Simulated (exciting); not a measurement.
# X-ray absorption near the Te L₃ edge of MgTe from the Bethe–Salpeter equation

MgTe, cubic, space group F4̄3m (No. 216), with a = 6.464 Å. The absorbing Te atom has four Mg at 2.80 Å as nearest neighbours. The all-electron program exciting solved the Bethe–Salpeter equation for the Te L₃ edge on PBEsol bands, with 25 empty bands on 4 × 4 × 4 k-points and a Lorentzian half width of 1.48 eV. The legend names which part of the interaction between the excited electron and the core hole is kept.

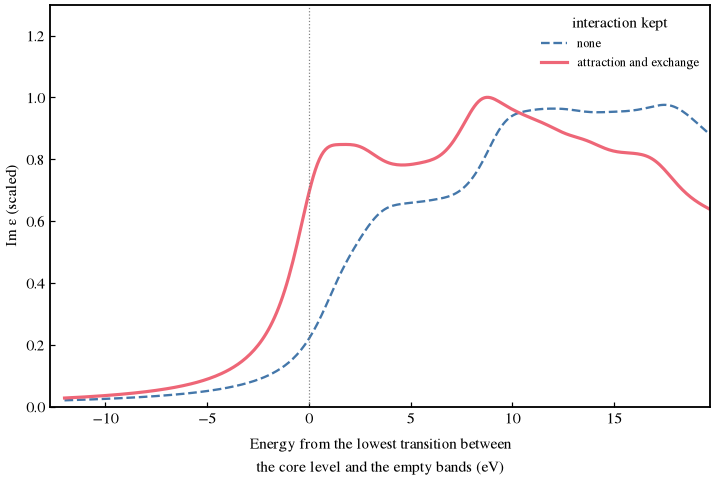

In the range drawn the curve without any interaction is highest at 12.0 and 17.5 eV, the one with the full interaction at 8.8 eV. Of the absorption drawn, the part below 3 eV rises from 12 to 23 %: the attraction between the electron and the hole moves weight down. The first bright line lies 0.2 eV below the plot's zero, too little on such a mesh to tell whether the core hole binds the electron. On 64 k-points such energies aren't converged. With 64 k-points the small features at higher energy aren't all real. Absolute edge energies aren't given, since Kohn–Sham levels miss them by far. MgTe normally takes another structure (P6₃mc).

Values given without a source come from calculations.

Wall times in the study that this comes from, which may hold more runs than are used here (exciting, PBEsol, LAPW, MgTe, 2 atoms, k-mesh 4×4×4), on shared hosts:

| run | empty bands | hardware | runs | wall time |
| --- | --- | --- | --- | --- |
| SCF | – | 4 MPI ranks of Intel Xeon at 2.70GHz | 2 | 18 s each |
| core-level BSE | 25 | 4 MPI ranks of Intel Xeon at 2.70GHz | 1 | 17 min |
| independent-particle core spectrum, from stored matrix elements | 25 | 4 threads of Intel Xeon at 2.70GHz | 1 | 3 s |

Each time is that of one step. Some steps read the files of earlier runs, which need not all be listed here.
